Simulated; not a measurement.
# C3H9P: one molecule under many settings, part 2 of 2

Gaussian basis; the settings change from run to run.

## (6) MP2/aug-cc-pVDZ

This run has coordinates scaled by 0.96.

Input file in.yaml:

```yaml
crystal:
  periodic: [false, false, false]
  atoms:
    - {symbol: C, position_ang: [-0.487697, 1.367438, -0.557076]}
    - {symbol: P, position_ang: [0.618048, -0.007019, -0.631398]}
    - {symbol: C, position_ang: [1.142239, -0.045001, 1.054164]}
    - {symbol: C, position_ang: [-0.557900, -1.323533, -0.595812]}
    - {symbol: H, position_ang: [-1.005840, 1.449820, -1.464853]}
    - {symbol: H, position_ang: [0.060514, 2.251045, -0.422782]}
    - {symbol: H, position_ang: [-1.183742, 1.277229, 0.224655]}
    - {symbol: H, position_ang: [0.332802, -0.030372, 1.723731]}
    - {symbol: H, position_ang: [1.708415, -0.910712, 1.225401]}
    - {symbol: H, position_ang: [1.758102, 0.781030, 1.248321]}
    - {symbol: H, position_ang: [-0.056401, -2.238723, -0.494607]}
    - {symbol: H, position_ang: [-1.083795, -1.347938, -1.502547]}
    - {symbol: H, position_ang: [-1.244745, -1.223264, 0.192803]}
basis:
  gaussian: {orbitals: aug-cc-pVDZ}
hamiltonian: {xc: {name: HF}}
correlation: {method: mp2}
output: {forces: true}
```

Started as:

```bash
dft run in.yaml --threads 4 --pin off --events-out ev --progress --plain --max-ram 10444MiB
```

The program printed, cut to the lines that bear on the results:

```text
Functional definition: HF
  name "HF"
  cite "Fock, Z. Phys. 61, 126 (1930) doi:10.1007/BF01340294"
  parent pbe
[...]
1747 factors; integrals over basis functions are off by at most 8.1e-4 eV
[...]
mean field -12505.64793390 eV, -459.5740849383 hartree, gradient 1.1e-6 eV, S^2 0.000000; 0 other end points of the search recorded, 0 dependent functions left out
8 core orbitals not correlated: weight in the atoms' cores, before any rotation towards them, 1.000 or more for the frozen orbitals, at most 0.000 for the correlated occupied ones
reference -12505.64793390 eV, -459.5740849383 hartree; 13, 13 occupied and 156, 156 virtual orbitals, 1747 factors
second order -15.94838220 eV of doubles, -0.00000000 eV of singles
[...]
Total energy: -12521.59631610 eV, -460.1601771739 hartree
Atom 0 at    -0.487697     1.367438    -0.557076 Å, force     0.015910     0.049374    -0.055775 eV/Å
[...]
Atom 3 at    -0.557900    -1.323533    -0.595812 Å, force     0.014156    -0.049317    -0.056455 eV/Å
Atom 4 at    -1.005840     1.449820    -1.464853 Å, force    -1.077282     0.233788    -1.801996 eV/Å
Atom 5 at     0.060514     2.251045    -0.422782 Å, force     1.036808     1.821917     0.262398 eV/Å
Atom 6 at    -1.183742     1.277229     0.224655 Å, force    -1.397674    -0.177605     1.567985 eV/Å
Atom 7 at     0.332802    -0.030372     1.723731 Å, force    -1.621859     0.028730     1.346142 eV/Å
Atom 8 at     1.708415    -0.910712     1.225401 Å, force     1.156481    -1.717659     0.418682 eV/Å
Atom 9 at     1.758102     0.781030     1.248321 Å, force     1.254148     1.635276     0.464789 eV/Å
Atom 10 at    -0.056401    -2.238723    -0.494607 Å, force     0.940091    -1.881595     0.195835 eV/Å
Atom 11 at    -1.083795    -1.347938    -1.502547 Å, force    -1.095434    -0.116389    -1.802767 eV/Å
Atom 12 at    -1.244745    -1.223264     0.192803 Å, force    -1.380096     0.198589     1.580869 eV/Å
Dipole moment:    -0.206293     0.002349     0.210744 e Å
```

It took 5 s on 4 threads of Arm Neoverse V1, shared host; peak memory 0.61 GiB.

Largest force 2.971 eV/Å, dipole 1.42 D.

## (7) rPW86-PBE/def2-TZVPD

Options: D4 dispersion, relativity set to none.

Input file in.yaml:

```yaml
crystal:
  periodic: [false, false, false]
  atoms:
    - {symbol: C, position_ang: [-0.508017, 1.424414, -0.580288]}
    - {symbol: P, position_ang: [0.643800, -0.007311, -0.657706]}
    - {symbol: C, position_ang: [1.189832, -0.046877, 1.098088]}
    - {symbol: C, position_ang: [-0.581146, -1.378680, -0.620638]}
    - {symbol: H, position_ang: [-1.047750, 1.510229, -1.525888]}
    - {symbol: H, position_ang: [0.063035, 2.344839, -0.440398]}
    - {symbol: H, position_ang: [-1.233065, 1.330447, 0.234016]}
    - {symbol: H, position_ang: [0.346668, -0.031638, 1.795553]}
    - {symbol: H, position_ang: [1.779599, -0.948658, 1.276459]}
    - {symbol: H, position_ang: [1.831356, 0.813573, 1.300334]}
    - {symbol: H, position_ang: [-0.058752, -2.332003, -0.515215]}
    - {symbol: H, position_ang: [-1.128953, -1.404102, -1.565154]}
    - {symbol: H, position_ang: [-1.296609, -1.274233, 0.200837]}
basis:
  gaussian: {orbitals: def2-TZVPD}
hamiltonian: {xc: {name: rPW86-PBE}, dispersion: d4, pseudopotentials: {relativity: none}}
```

The command is unchanged.

The program printed:

```text
Functional definition: rPW86-PBE
  name "rPW86-PBE"
  cite "Murray, Lee & Langreth, J. Chem. Theory Comput. 5, 2754 (2009) doi:10.1021/ct900365q"
  cite "Perdew, Burke & Ernzerhof, Phys. Rev. Lett. 77, 3865 (1996) doi:10.1103/PhysRevLett.77.3865"
  parent pbe
  exchange = rpw86_x
  correlation = pbe_c
1256 factors; their error is unknown
mean field evaluation 1: about -12543.6755 eV, gradient 9.8e1 eV
mean field evaluation 2: about -12509.5761 eV, gradient 1.4e2 eV
mean field evaluation 4: about -12565.2433 eV, gradient 6.8e0 eV
mean field evaluation 8: about -12565.3795 eV, gradient 1.0e-1 eV
mean field evaluation 16: about -12565.3221 eV, gradient 3.3e-4 eV
mean field -12565.32213992 eV, -461.7670715609 hartree, gradient 6.6e-5 eV, S^2 0.000000; 0 other end points of the search recorded, 0 dependent functions left out
reference -12565.32226911 eV, -461.7670763084 hartree; 21, 21 occupied and 214, 214 virtual orbitals, 1256 factors
Total energy: -12565.61571325 eV, -461.7778601817 hartree
```

Run time: 5.5 s. Hardware: 4 threads of Arm Neoverse V1, shared host; peak memory 0.34 GiB.

## (8) B2PLYP/6-31++G**

Changes to in.yaml since step 7:

```diff
@@ -17,3 +17,3 @@
 basis:
-  gaussian: {orbitals: def2-TZVPD}
-hamiltonian: {xc: {name: rPW86-PBE}, dispersion: d4, pseudopotentials: {relativity: none}}
+  gaussian: {orbitals: "6-31++G**"}
+hamiltonian: {xc: {name: B2PLYP}}
```

The command is unchanged.

The program printed, cut to the lines that bear on the results:

```text
Functional definition: B2PLYP
  name "B2PLYP"
  cite "Grimme, J. Chem. Phys. 124, 034108 (2006) doi:10.1063/1.2148954"
  cite "Becke, Phys. Rev. A 38, 3098 (1988) doi:10.1103/PhysRevA.38.3098"
  cite "Lee, Yang & Parr, Phys. Rev. B 37, 785 (1988) doi:10.1103/PhysRevB.37.785"
[...]
1220 factors; integrals over basis functions are off by at most 9.9e-4 eV
[...]
mean field -12534.03669980 eV, -460.6173528423 hartree, gradient 2.0e-6 eV, S^2 0.000000; 0 other end points of the search recorded, 0 dependent functions left out
8 core orbitals not correlated: weight in the atoms' cores, before any rotation towards them, 1.000 or more for the frozen orbitals, at most 0.000 for the correlated occupied ones
reference -12534.03692305 eV, -460.6173610466 hartree; 13, 13 occupied and 113, 113 virtual orbitals, 1220 factors
second order -18.80644807 eV of doubles, -0.00000000 eV of singles
Total energy: -12539.11466403 eV, -460.8039645858 hartree
```

It took 2.6 s on 4 threads of Arm Neoverse V1, shared host; peak memory 0.29 GiB.

## (9) BHLYP/pcseg-2

This run has a point charge of 0.50 e beside it, D4 dispersion.

Changes to in.yaml since step 8:

```diff
@@ -17,3 +17,3 @@
 basis:
-  gaussian: {orbitals: "6-31++G**"}
-hamiltonian: {xc: {name: B2PLYP}}
+  gaussian: {orbitals: pcseg-2, point_charges: [{charge: 0.50, position_ang: [5.522, 0.716, 0.709]}]}
+hamiltonian: {xc: {name: BHLYP}, dispersion: d4}
```

The command is unchanged.

The program printed:

```text
Functional definition: BHLYP
  name "BHLYP"
  cite "Becke, J. Chem. Phys. 98, 1372 (1993) doi:10.1063/1.464304"
  cite "Becke, Phys. Rev. A 38, 3098 (1988) doi:10.1103/PhysRevA.38.3098"
  cite "Lee, Yang & Parr, Phys. Rev. B 37, 785 (1988) doi:10.1103/PhysRevB.37.785"
  parameter a = 0.5
  exchange = (1 - a)*b88_x + a*exact_x
  correlation = lyp_c
1335 factors; their error is unknown
mean field evaluation 1: about -12537.9078 eV, gradient 6.1e1 eV
mean field evaluation 2: about -12539.9449 eV, gradient 5.1e1 eV
mean field evaluation 4: about -12546.4293 eV, gradient 9.2e-1 eV
mean field evaluation 8: about -12546.5331 eV, gradient 4.9e-1 eV
mean field evaluation 16: about -12546.5334 eV, gradient 2.2e-5 eV
mean field -12546.53336570 eV, -461.0765968437 hartree, gradient 2.2e-5 eV, S^2 0.000000; 0 other end points of the search recorded, 0 dependent functions left out
reference -12546.53356923 eV, -461.0766043233 hartree; 21, 21 occupied and 229, 229 virtual orbitals, 1335 factors
Total energy: -12546.83202066 eV, -461.0875722111 hartree
```

Wall time 2.2 s (4 threads of Arm Neoverse V1, shared host); peak memory 0.45 GiB.

## (10) SVWN5/cc-pVTZ-DK

Options: density fitting with def2-universal-jkfit, high accuracy.

Changes to in.yaml since step 9:

```diff
@@ -17,3 +17,4 @@
 basis:
-  gaussian: {orbitals: pcseg-2, point_charges: [{charge: 0.50, position_ang: [5.522, 0.716, 0.709]}]}
-hamiltonian: {xc: {name: BHLYP}, dispersion: d4}
+  gaussian: {orbitals: cc-pVTZ-DK, fitting: {mean_field: def2-universal-jkfit}}
+hamiltonian: {xc: {name: SVWN5}}
+accuracy: high
```

Launched as before.

The program printed:

```text
Functional definition: SVWN5
  name "SVWN5"
  cite "Dirac, Proc. Camb. Phil. Soc. 26, 376 (1930) doi:10.1017/S0305004100016108"
  cite "Slater, Phys. Rev. 81, 385 (1951) doi:10.1103/PhysRev.81.385"
  cite "Vosko, Wilk & Nusair, Can. J. Phys. 58, 1200 (1980) doi:10.1139/p80-159"
  exchange = slater_x
  correlation = vwn5_c
515 factors; integrals over basis functions are off by at most 9.4e-1 eV
mean field evaluation 1: about -12485.2462 eV, gradient 9.7e1 eV
mean field evaluation 2: about -12452.0866 eV, gradient 1.4e2 eV
mean field evaluation 4: about -12506.0868 eV, gradient 6.5e0 eV
mean field evaluation 8: about -12506.2200 eV, gradient 6.1e-2 eV
mean field evaluation 16: about -12506.2200 eV, gradient 8.7e-6 eV
mean field -12506.22003646 eV, -459.5951093196 hartree, gradient 2.4e-8 eV, S^2 0.000000; 0 other end points of the search recorded, 0 dependent functions left out
reference -12506.22004026 eV, -459.5951094590 hartree; 21, 21 occupied and 229, 229 virtual orbitals, 515 factors
Total energy: -12506.22004026 eV, -459.5951094590 hartree
Relativity: scalar
```

Wall time 2.2 s (4 threads of Arm Neoverse V1, shared host); peak memory 0.33 GiB.

## (11) All runs side by side

| level | charge | multiplicity | geometry | functions | energy (eV) | time |
| --- | --- | --- | --- | --- | --- | --- |
| r2SCAN/6-31++G** | -1 | 2 | relaxed, point charge | 134 | -12545.967 | 4 s |
| r2SCAN/ANO-RCC-VTZP | 0 | 1 | relaxed | 250 | -12569.748 | 7.5 s |
| B2PLYP/aug-pcseg-2 | 0 | 3 | shaken | 395 | -12533.028 | 2.3 min |
| RPBE/def2-SVPD | 0 | 1 | relaxed | 156 | -12542.311 | 7 s |
| MP2/aug-cc-pVDZ | 0 | 1 | scaled | 177 | -12521.596 | 5 s |
| rPW86-PBE/def2-TZVPD | 0 | 1 | relaxed | 235 | -12565.616 | 5.5 s |
| B2PLYP/6-31++G** | 0 | 1 | relaxed | 134 | -12539.115 | 2.6 s |
| BHLYP/pcseg-2 | 0 | 1 | relaxed, point charge | 250 | -12546.832 | 2.2 s |
| SVWN5/cc-pVTZ-DK | 0 | 1 | relaxed | 250 | -12506.220 | 2.2 s |

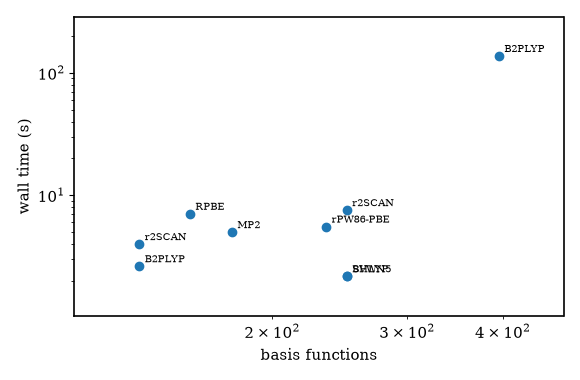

Wall time against the number of basis functions (shared host).

## (12) Summary of results

This closing draws on all 2 parts.

```
                                         quantity                        value
                                             runs                            9
                                         quickest         BHLYP/pcseg-2, 2.2 s
                                          slowest  B2PLYP/aug-pcseg-2, 2.3 min
spread of total energies, same state and geometry                      63.5 eV
```

What this shows: B2PLYP/aug-pcseg-2 took 63 times as long as BHLYP/pcseg-2. The jobs differ in tasks and options as well as level. Total energies at one charge and spin differ by 64 eV between levels, so only differences within one level mean anything. Some of these runs are scalar-relativistic and others not, which shifts the totals of all-electron atoms past neon by several eV an atom and more; core potentials, where a basis has them, take the core out of the total altogether. At the PBE0-D4/def2-TZVP geometry and in the same state, the sound runs without point charges leave forces up to 0.83 eV/Å (RPBE/def2-SVPD), against 3.0 eV/Å where the atoms were moved.
